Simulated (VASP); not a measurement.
# MnSi with PBEsol + D3(BJ) + U: from relaxation to properties, part 4 of 11

What structure and properties does PBEsol + D3(BJ) + U give MnSi, and how near are they to the measured ones? The start is a cell from a database of measured crystal structures.

VASP 6.6.1; PBEsol with D3(BJ), DFT+U (Mn d 5 eV), spin-polarised from a ferromagnetic start; plane waves and PAW (Mn_pv, Si).

Still holding for the runs below: The magnetic state follows from one typed start and may not be the lowest. The k-mesh is coarse for a metal. A U on the itinerant d states of such a compound is hard to justify; it moves the bands at the Fermi level and favours large moments.

So far, moment of the cell, from the last line of the log (μB): step 2 (relaxing cell and atoms (PBEsol + D3(BJ) + U)) 15.3; step 3 (second relaxation) 15.2.

The database entry behind the starting cell differs from later determinations by our own check (0.1 to 0.3 % short, probably kX units), so it need not match the best structure at ambient conditions.

### 4. Single point with fields (PBEsol + D3(BJ) + U)

The relaxed cell gets a fresh self-consistent run, on a basis set for its own volume, to fix the density and to check the remaining stress.

File INCAR:

```
SYSTEM = MnSi
PREC = Accurate
ENCUT = 400
EDIFF = 1E-06
NELM = 100
ISMEAR = 0
SIGMA = 0.05
LREAL = .FALSE.
ALGO = Normal
GGA = PS
IVDW = 12
NBANDS = 56
ISPIN = 2
MAGMOM = 4 4 4 4 0 0 0 0
LDAU = .TRUE.
LDAUTYPE = 2
LDAUL = 2 -1
LDAUU = 5 0
LDAUJ = 0 0
LDAUPRINT = 1
LASPH = .TRUE.
LMAXMIX = 4
LORBIT = 11
LWAVE = .FALSE.
LCHARG = .TRUE.
ISIF = 2
LELF = .TRUE.
LVHAR = .TRUE.
```

File POSCAR:

```
MnSi
1.0
    4.9185506269      0.0000000000      0.0000000000
    0.0000000000      4.9185506269      0.0000000000
    0.0000000000      0.0000000000      4.9185506269
Mn Si
4 4
Direct
    0.1474344538      0.1474344538      0.1474344538
    0.3525655462      0.8525655462      0.6474344538
    0.6474344538      0.3525655462      0.8525655462
    0.8525655462      0.6474344538      0.3525655462
    0.8459771784      0.8459771784      0.8459771784
    0.6540228216      0.1540228216      0.3459771784
    0.3459771784      0.6540228216      0.1540228216
    0.1540228216      0.3459771784      0.6540228216
```

File KPOINTS:

```
Automatic mesh
0
Gamma
5 5 5
0 0 0
```

The projector-augmented-wave data sets are Mn_pv and Si (PBE family, release 64).

The run is started by

```console
$ mpirun -np 4 vasp_std
```

Log:

```text
[banner, memory and clock lines left out]
running    4 mpi-ranks, on    1 nodes
 distrk:  each k-point on    4 cores,    1 groups
 distr:  one band on    1 cores,    4 groups

 POSCAR found type information on POSCAR MnSi
 POSCAR found :  2 types and       8 ions
 [... a notice as in an earlier step ...]

 LDA part: xc-table for (Slater+PW92), standard interpolation
 POSCAR, INCAR and KPOINTS ok, starting setup
 FFT: planning ... GRIDC
 FFT: planning ... GRID_SOFT
 FFT: planning ... GRID
 WAVECAR not read
 entering main loop
       N       E                     dE             d eps       ncg     rms          rms(c)
DAV:   1     0.684896701290E+03    0.68490E+03   -0.30881E+04  2536   0.115E+03
DAV:   2    -0.377531583559E+01   -0.68867E+03   -0.64733E+03  2472   0.371E+02
DAV:   3    -0.491069062982E+02   -0.45332E+02   -0.43720E+02  2704   0.108E+02
DAV:   4    -0.501002535682E+02   -0.99335E+00   -0.98832E+00  2848   0.153E+01
DAV:   5    -0.501159670157E+02   -0.15713E-01   -0.15712E-01  2688   0.216E+00    0.260E+01
DAV:   6    -0.516494017027E+02   -0.15334E+01   -0.46923E+01  2648   0.580E+01    0.332E+01
DAV:   7    -0.489800496049E+02    0.26694E+01   -0.11047E+01  2624   0.284E+01    0.118E+01
DAV:   8    -0.492150362174E+02   -0.23499E+00   -0.92617E-01  3152   0.495E+00    0.736E+00
DAV:   9    -0.491085965764E+02    0.10644E+00   -0.27229E-01  3040   0.337E+00    0.455E+00
DAV:  10    -0.492237767595E+02   -0.11518E+00   -0.70533E-02  2800   0.181E+00    0.217E+00
DAV:  11    -0.492402547189E+02   -0.16478E-01   -0.38305E-02  3040   0.111E+00    0.457E-01
DAV:  12    -0.492407060930E+02   -0.45137E-03   -0.43360E-03  2784   0.279E-01    0.237E-01
DAV:  13    -0.492407719587E+02   -0.65866E-04   -0.21143E-04  2960   0.768E-02    0.901E-02
DAV:  14    -0.492407484877E+02    0.23471E-04   -0.68424E-05  2800   0.491E-02    0.432E-02
DAV:  15    -0.492407472510E+02    0.12367E-05   -0.14010E-05  2520   0.165E-02    0.172E-02
DAV:  16    -0.492407498046E+02   -0.25535E-05   -0.32605E-06  2480   0.104E-02    0.114E-02
DAV:  17    -0.492407505103E+02   -0.70580E-06   -0.53777E-07  1472   0.395E-03
   1 F= -.51701687E+02 E0= -.51699833E+02  d E =-.370784E-02  mag=    15.2410
```

Elapsed: 40 s, on 4 MPI ranks of Intel Xeon Platinum 8488C (Sapphire Rapids), shared host; peak memory 0.62 GiB.

Parts of OUTCAR (step 4):

```text
  LATTYP: Found a simple cubic cell.
 ALAT       =     4.9185506269

 Found     11 irreducible k-points:

   ENCUT  =  400.0 eV  29.40 Ry    5.42 a.u.   8.02  8.02  8.02*2*pi/ulx,y,z

   NELECT =      68.0000    total number of electrons

atom =   1  type =  1  l = 2

 onsite density matrix

spin component  1

  0.9056 -0.0065 -0.0017 -0.0065  0.0006
 -0.0065  0.9056  0.0004 -0.0065 -0.0018
 -0.0017  0.0004  0.9000  0.0014  0.0000
 -0.0065 -0.0065  0.0014  0.9056  0.0012
  0.0006 -0.0018  0.0000  0.0012  0.9000

spin component  2

 occupancies and eigenvectors

  o =  0.0737  v =  0.0000  0.0000  0.0000  0.0000  0.0000  0.4950  0.2909  0.2298 -0.7859 -0.0038      0.0000  0.0000  0.0000  0.0000  0.0000  0.0000  0.0000  0.0000  0.0000  0.0000
  o =  0.0737  v =  0.0000  0.0000  0.0000  0.0000  0.0000 -0.6216  0.7395  0.0038 -0.1179  0.2298      0.0000  0.0000  0.0000  0.0000  0.0000  0.0000  0.0000  0.0000  0.0000  0.0000
  o =  0.1057  v =  0.0000  0.0000  0.0000  0.0000  0.0000  0.5774  0.5774  0.0000  0.5774 -0.0000      0.0000  0.0000  0.0000  0.0000  0.0000  0.0000  0.0000  0.0000  0.0000  0.0000
  o =  0.1124  v =  0.0000  0.0000  0.0000  0.0000  0.0000  0.1300  0.0522 -0.9675 -0.1822  0.1059      0.0000  0.0000  0.0000  0.0000  0.0000  0.0000  0.0000  0.0000  0.0000  0.0000
  o =  0.1124  v =  0.0000  0.0000  0.0000  0.0000  0.0000 -0.1353  0.1802 -0.1059 -0.0449 -0.9675      0.0000  0.0000  0.0000  0.0000  0.0000  0.0000  0.0000  0.0000  0.0000  0.0000
  o =  0.8927  v =  0.5774  0.5774 -0.0000  0.5774 -0.0000  0.0000  0.0000  0.0000  0.0000  0.0000      0.0000  0.0000  0.0000  0.0000  0.0000  0.0000  0.0000  0.0000  0.0000  0.0000
  o =  0.8996  v =  0.1085 -0.1347  0.5059  0.0262 -0.8447  0.0000  0.0000  0.0000  0.0000  0.0000      0.0000  0.0000  0.0000  0.0000  0.0000  0.0000  0.0000  0.0000  0.0000  0.0000
  o =  0.8996  v =  0.0929  0.0475  0.8447 -0.1404  0.5059  0.0000  0.0000  0.0000  0.0000  0.0000      0.0000  0.0000  0.0000  0.0000  0.0000  0.0000  0.0000  0.0000  0.0000  0.0000
  o =  0.9125  v =  0.3950 -0.8039 -0.0331  0.4089  0.1718  0.0000  0.0000  0.0000  0.0000  0.0000      0.0000  0.0000  0.0000  0.0000  0.0000  0.0000  0.0000  0.0000  0.0000  0.0000
  o =  0.9125  v = -0.7002  0.0080  0.1718  0.6922  0.0331  0.0000  0.0000  0.0000  0.0000  0.0000      0.0000  0.0000  0.0000  0.0000  0.0000  0.0000  0.0000  0.0000  0.0000  0.0000

atom =   2  type =  1  l = 2

 onsite density matrix

spin component  1

  0.9056  0.0065 -0.0017  0.0065  0.0006
  0.0065  0.9056 -0.0004 -0.0065  0.0018
 -0.0017 -0.0004  0.9000 -0.0014  0.0000
  0.0065 -0.0065 -0.0014  0.9056 -0.0012
  0.0006  0.0018  0.0000 -0.0012  0.9000

spin component  2

 occupancies and eigenvectors

  o =  0.0737  v =  0.0000  0.0000  0.0000  0.0000  0.0000 -0.1145  0.6238 -0.2004 -0.7382 -0.1125      0.0000  0.0000  0.0000  0.0000  0.0000  0.0000  0.0000  0.0000  0.0000  0.0000
  o =  0.0737  v =  0.0000  0.0000  0.0000  0.0000  0.0000  0.7864  0.4923  0.1125  0.2940 -0.2004      0.0000  0.0000  0.0000  0.0000  0.0000  0.0000  0.0000  0.0000  0.0000  0.0000
  o =  0.1057  v =  0.0000  0.0000  0.0000  0.0000  0.0000  0.5774 -0.5774  0.0000 -0.5774 -0.0000      0.0000  0.0000  0.0000  0.0000  0.0000  0.0000  0.0000  0.0000  0.0000  0.0000
  o =  0.1124  v =  0.0000  0.0000  0.0000  0.0000  0.0000  0.1104 -0.0762 -0.9729  0.1866 -0.0264      0.0000  0.0000  0.0000  0.0000  0.0000  0.0000  0.0000  0.0000  0.0000  0.0000
  o =  0.1124  v =  0.0000  0.0000  0.0000  0.0000  0.0000 -0.1517 -0.1715  0.0264  0.0197 -0.9729      0.0000  0.0000  0.0000  0.0000  0.0000  0.0000  0.0000  0.0000  0.0000  0.0000
  o =  0.8927  v = -0.5774  0.5774  0.0000  0.5774 -0.0000  0.0000  0.0000  0.0000  0.0000  0.0000      0.0000  0.0000  0.0000  0.0000  0.0000  0.0000  0.0000  0.0000  0.0000  0.0000
  o =  0.8996  v = -0.1409 -0.0503 -0.9721 -0.0907  0.1560  0.0000  0.0000  0.0000  0.0000  0.0000      0.0000  0.0000  0.0000  0.0000  0.0000  0.0000  0.0000  0.0000  0.0000  0.0000
  o =  0.8996  v = -0.0233 -0.1337  0.1560  0.1104  0.9721  0.0000  0.0000  0.0000  0.0000  0.0000      0.0000  0.0000  0.0000  0.0000  0.0000  0.0000  0.0000  0.0000  0.0000  0.0000
  o =  0.9125  v = -0.7991 -0.3234  0.1710 -0.4757 -0.0371  0.0000  0.0000  0.0000  0.0000  0.0000      0.0000  0.0000  0.0000  0.0000  0.0000  0.0000  0.0000  0.0000  0.0000  0.0000
  o =  0.9125  v =  0.0879  0.7360  0.0371 -0.6481  0.1710  0.0000  0.0000  0.0000  0.0000  0.0000      0.0000  0.0000  0.0000  0.0000  0.0000  0.0000  0.0000  0.0000  0.0000  0.0000

atom =   3  type =  1  l = 2

 onsite density matrix

spin component  1

  0.9056  0.0065  0.0017 -0.0065 -0.0006
  0.0065  0.9056  0.0004  0.0065 -0.0018
  0.0017  0.0004  0.9000 -0.0014  0.0000
 -0.0065  0.0065 -0.0014  0.9056 -0.0012
 -0.0006 -0.0018  0.0000 -0.0012  0.9000

spin component  2

 occupancies and eigenvectors

  o =  0.0737  v =  0.0000  0.0000  0.0000  0.0000  0.0000 -0.4440 -0.7927 -0.0727 -0.3487 -0.2180      0.0000  0.0000  0.0000  0.0000  0.0000  0.0000  0.0000  0.0000  0.0000  0.0000
  o =  0.0737  v =  0.0000  0.0000  0.0000  0.0000  0.0000 -0.6590  0.0551  0.2180  0.7141 -0.0727      0.0000  0.0000  0.0000  0.0000  0.0000  0.0000  0.0000  0.0000  0.0000  0.0000
[...]
0.0065  0.0065  0.0014  0.9056  0.0012
 -0.0006  0.0018 -0.0000  0.0012  0.9000

spin component  2

  0.0857  0.0100  0.0043 -0.0100 -0.0056
  0.0100  0.0857  0.0027 -0.0100  0.0065
  0.0043  0.0027  0.1103  0.0070  0.0000
 -0.0100 -0.0100  0.0070  0.0857  0.0009
 -0.0056  0.0065  0.0000  0.0009  0.1103

 occupancies and eigenvectors

  o =  0.0737  v =  0.0000  0.0000  0.0000  0.0000  0.0000 -0.2165 -0.5539  0.2134 -0.7704  0.0853      0.0000  0.0000  0.0000  0.0000  0.0000  0.0000  0.0000  0.0000  0.0000  0.0000
  o =  0.0737  v =  0.0000  0.0000  0.0000  0.0000  0.0000  0.7646 -0.5698 -0.0853  0.1948  0.2134      0.0000  0.0000  0.0000  0.0000  0.0000  0.0000  0.0000  0.0000  0.0000  0.0000
  o =  0.1057  v =  0.0000  0.0000  0.0000  0.0000  0.0000 -0.5774 -0.5774  0.0000  0.5774 -0.0000      0.0000  0.0000  0.0000  0.0000  0.0000  0.0000  0.0000  0.0000  0.0000  0.0000
  o =  0.1124  v =  0.0000  0.0000  0.0000  0.0000  0.0000 -0.1175 -0.0680 -0.9730 -0.1854  0.0198      0.0000  0.0000  0.0000  0.0000  0.0000  0.0000  0.0000  0.0000  0.0000  0.0000
  o =  0.1124  v =  0.0000  0.0000  0.0000  0.0000  0.0000  0.1463 -0.1749 -0.0198 -0.0286 -0.9730      0.0000  0.0000  0.0000  0.0000  0.0000  0.0000  0.0000  0.0000  0.0000  0.0000
  o =  0.8927  v =  0.5774  0.5774 -0.0000 -0.5774 -0.0000  0.0000  0.0000  0.0000  0.0000  0.0000      0.0000  0.0000  0.0000  0.0000  0.0000  0.0000  0.0000  0.0000  0.0000  0.0000
  o =  0.8996  v =  0.1194  0.0082 -0.9520  0.1276 -0.2511  0.0000  0.0000  0.0000  0.0000  0.0000      0.0000  0.0000  0.0000  0.0000  0.0000  0.0000  0.0000  0.0000  0.0000  0.0000
  o =  0.8996  v =  0.0784 -0.1426 -0.2511 -0.0642  0.9520  0.0000  0.0000  0.0000  0.0000  0.0000      0.0000  0.0000  0.0000  0.0000  0.0000  0.0000  0.0000  0.0000  0.0000  0.0000
  o =  0.9125  v = -0.8039  0.4020 -0.1659 -0.4020  0.0555  0.0000  0.0000  0.0000  0.0000  0.0000      0.0000  0.0000  0.0000  0.0000  0.0000  0.0000  0.0000  0.0000  0.0000  0.0000
  o =  0.9125  v = -0.0000  0.6962  0.0555  0.6962  0.1659  0.0000  0.0000  0.0000  0.0000  0.0000      0.0000  0.0000  0.0000  0.0000  0.0000  0.0000  0.0000  0.0000  0.0000  0.0000

 E-fermi :   8.8380

 spin component 1
 k-point     1 :       0.0000    0.0000    0.0000
  band No.  band energies     occupation
    ...
     38       5.7056      1.00000
     39       5.7056      1.00000
     40       8.7798      0.95002
     41       8.7798      0.95002
     42       8.7798      0.95002
     43       9.6339      0.00000
     44       9.6339      0.00000
     45      10.2121      0.00000
     46      10.2121      0.00000
     47      10.2121      0.00000
    ...

 k-point     2 :       0.2000    0.0000    0.0000
  band No.  band energies     occupation
    ...
     39       7.2433      1.00000
     40       7.6657      1.00000
     41       8.0445      1.00000
     42       8.5279      1.00000
     43       8.7768      0.95829
     44      10.0883      0.00000
     45      10.5353      0.00000
     46      10.6080      0.00000
     47      11.0291      0.00000
     48      12.0839      0.00000
    ...

 k-point     3 :       0.4000    0.0000    0.0000
  band No.  band energies     occupation
    ...
     38       5.7297      1.00000
     39       7.0729      1.00000
     40       7.4090      1.00000
     41       7.4572      1.00000
     42       7.6273      1.00000
     43       9.7455      0.00000
     44      10.6394      0.00000
     45      11.0559      0.00000
     46      11.0592      0.00000
     47      11.5583      0.00000
    ...

 k-point     4 :       0.2000    0.2000    0.0000
  band No.  band energies     occupation
    ...
     38       6.2277      1.00000
     39       7.0845      1.00000
     40       7.6350      1.00000
     41       7.9331      1.00000
     42       8.6851      0.99999
     43       8.9166      0.01313
     44       9.3420      0.00000
     45      10.6045      0.00000
     46      10.9428      0.00000
     47      11.3918      0.00000
    ...

 Edisp (eV)   -2.46094

  Total       0.01977     0.01977     0.01977    -0.00000    -0.00000     0.00000
  in kB       0.26623     0.26623     0.26623    -0.00000    -0.00000     0.00000
  external pressure =        0.27 kB  Pullay stress =        0.00 kB

  energy-cutoff  :      400.00
  volume of cell :      118.99
      direct lattice vectors                 reciprocal lattice vectors
     4.918550627  0.000000000  0.000000000     0.203311926  0.000000000  0.000000000
     0.000000000  4.918550627  0.000000000     0.000000000  0.203311926  0.000000000
     0.000000000  0.000000000  4.918550627     0.000000000  0.000000000  0.203311926

 POSITION                                       TOTAL-FORCE (eV/Angst)
 -----------------------------------------------------------------------------------
      0.72516      0.72516      0.72516        -0.000509     -0.000509     -0.000509
      1.73411      4.19339      3.18444         0.000509      0.000509     -0.000509
      3.18444      1.73411      4.19339        -0.000509      0.000509      0.000509
      4.19339      3.18444      1.73411         0.000509     -0.000509      0.000509
      4.16098      4.16098      4.16098        -0.001794     -0.001794     -0.001794
      3.21684      0.75757      1.70171         0.001794      0.001794     -0.001794
      1.70171      3.21684      0.75757        -0.001794      0.001794      0.001794
      0.75757      1.70171      3.21684         0.001794     -0.001794      0.001794
 -----------------------------------------------------------------------------------
    total drift:                                0.000000     -0.000000      0.000000

  FREE ENERGIE OF THE ION-ELECTRON SYSTEM (eV)
  ---------------------------------------------------
  free  energy   TOTEN  =       -51.7016872088 eV

  energy  without entropy=      -51.6979793737  energy(sigma->0) =      -51.69983329

 magnetization (x)
# of ion       s       p       d       tot
------------------------------------------
    1        0.014   0.010   4.031   4.054
    2        0.014   0.010   4.031   4.054
    3        0.014   0.010   4.031   4.054
    4        0.014   0.010   4.031   4.054
    5       -0.004  -0.131   0.000  -0.135
    6       -0.004  -0.131   0.000  -0.135
    7       -0.004  -0.131   0.000  -0.135
    8       -0.004  -0.131   0.000  -0.135
--------------------------------------------------
tot          0.041  -0.485  16.122  15.679

[... 9 parts as in an earlier step ...]

[... 10 further parts left out ...]
```

With spin, VASP writes an ELF for each channel.

This step gave:

- SCF cycles: 17
- free energy (TOTEN): -51.7017 eV
- energy at zero smearing: -51.6998 eV
- pressure: 0.02662 GPa

Valence electrons inside each PAW sphere by angular momentum. Sphere charges, by row:

| atom | s (e) | p (e) | d (e) | tot (e) |
| --- | --- | --- | --- | --- |
| Mn1 | 0.299 | 6.278 | 4.972 | 11.55 |
| Mn2 | 0.299 | 6.278 | 4.972 | 11.55 |
| Mn3 | 0.299 | 6.278 | 4.972 | 11.55 |
| Mn4 | 0.299 | 6.278 | 4.972 | 11.55 |
| Si5 | 0.814 | 0.805 | 0 | 1.619 |
| Si6 | 0.814 | 0.805 | 0 | 1.619 |
| Si7 | 0.814 | 0.805 | 0 | 1.619 |
| Si8 | 0.814 | 0.805 | 0 | 1.619 |

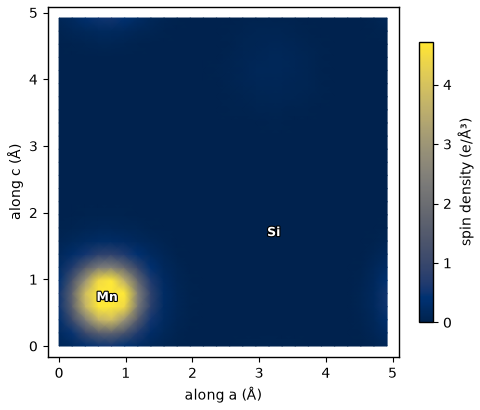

Spin density in the ac plane at fractional y = 0.147, with atoms of Mn and Si within 0.2 Å of it.

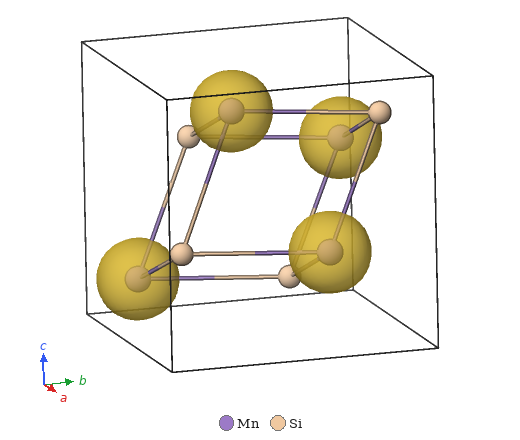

Surface of spin density = 0.58 e/Å³, which holds about 70 % of the integral of its size.

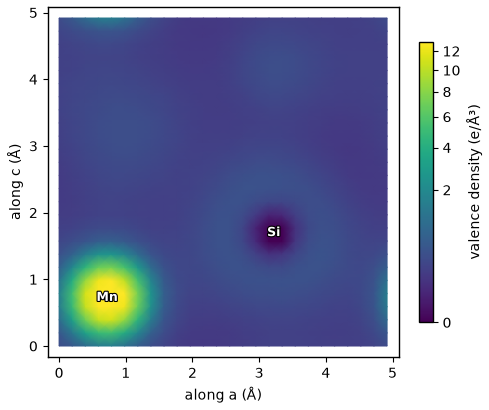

Valence density in the ac plane at fractional y = 0.147, with atoms of Mn and Si within 0.2 Å of it. It is the smooth field of the valence electrons, not physical close to the nuclei. The colour scale is stretched toward low values.

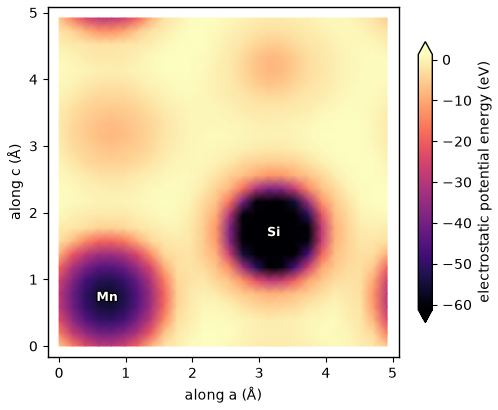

Electrostatic potential energy in the ac plane at fractional y = 0.147, with atoms of Mn and Si within 0.2 Å of it. With pseudopotentials it is smooth inside the atoms' cores, unlike the true potential.

In this run the pressure is 0.03 GPa, small enough to go on.

(Continued in part 5 of 11.)

[Lines on the potential files, build, host, timing and source positions are cut from VASP's logs without a mark.]

[Logs are printed without paths, hosts, clocks, repeated set-up lines and the standing remarks that a program may print on its own settings, such as how far it seeks lower states.]

[Hosts, paths, dates, database ids (printed as entryN), source tags and the programs' standing remarks are cut or masked in the printed files.]

[A measured line is paired with the nearest computed mode of its activity, which favours agreement.]

[In band tables of VASP the shares of atoms and orbitals are scaled to a sum of 1 inside the atoms' spheres.]
